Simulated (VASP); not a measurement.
# MgNiGe: density of states

MgNiGe (space group Pnma, No. 62), a = 6.410 Å, b = 4.042 Å and c = 6.855 Å. Computed with PBEsol in VASP (6 × 10 × 6 k-points). The cell was relaxed with PBEsol. Zero is the Fermi level.

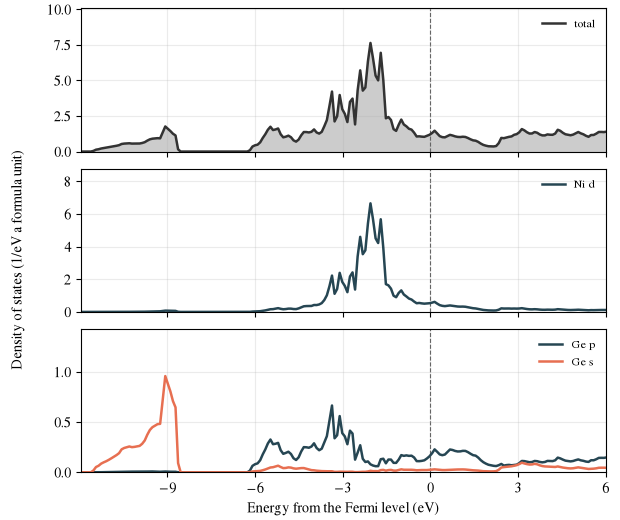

The density of states at the Fermi level is 1.2 per eV and formula unit. The filled states reach without a break from zero down to about −6.2 eV and hold 14 electrons a formula unit; taken together they are mostly Ni d (about 60 %). Below them, between −11.5 and −8.6 eV, lie states for 2 electrons: mainly Ge s (about 50 %). The run's other 10 electrons a formula unit lie deeper. The run allowed for magnetic moments and ended with none. Shares are parts of the total, and like the curves by orbital they count only what lies inside spheres round the atoms. Spin–orbit coupling isn't included.

Cost of the run (VASP, SCF and DOS, PBEsol, spin-polarised, MgNiGe, 12 atoms, k-mesh 6×10×6, cutoff 410 eV): 4.8 min of wall time on 8 MPI ranks of Intel Xeon Platinum 8259CL at 2.50GHz (Skylake/Cascade Lake), shared host.
